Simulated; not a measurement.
# Counting the atoms in a cell of YBrO

YBrO, tetragonal, space group P4/nmm (No. 129), with a = 3.804 Å and c = 8.436 Å. This is the relaxed structure, by PBEsol.

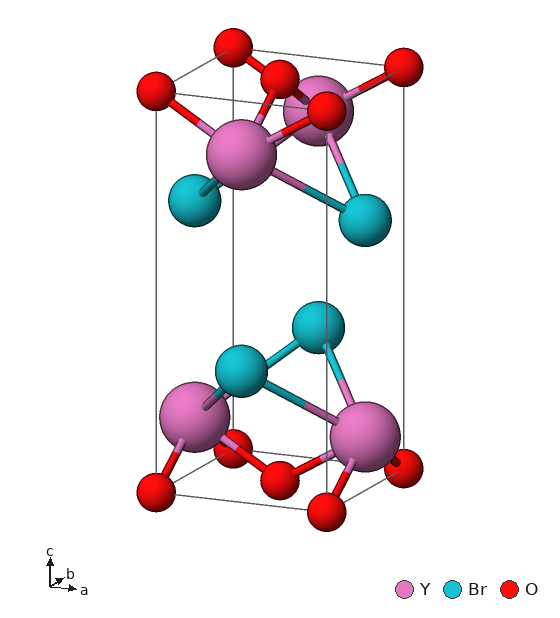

The picture shows more atoms than one cell owns: a corner is shared by eight cells, an edge by four and a face by two. That gives:

| element | place | drawn | share of each | atoms |
| --- | --- | --- | --- | --- |
| Y | on a face | 4 | 1/2 | 2 |
| Br | on a face | 4 | 1/2 | 2 |
| O | at a corner | 8 | 1/8 | 1 |
| O | on a face | 2 | 1/2 | 1 |

So the cell holds 2 Y, 2 Br and 2 O, which is two formula units of YBrO.

Its volume is 122.07 Å³ and the atoms in it weigh 369.62 u, so the density is 369.62 × 1.6605 / 122.07 = 5.03 g/cm³.

The structure is taken as given: this run doesn't tell whether it is the form that the compound takes at room conditions.

Measured cost: 19 s on 4 threads of Arm Neoverse V1, shared host (cell relaxation, PBEsol, YBrO, 6 atoms, k-mesh 6×6×4, cutoff 420 eV).
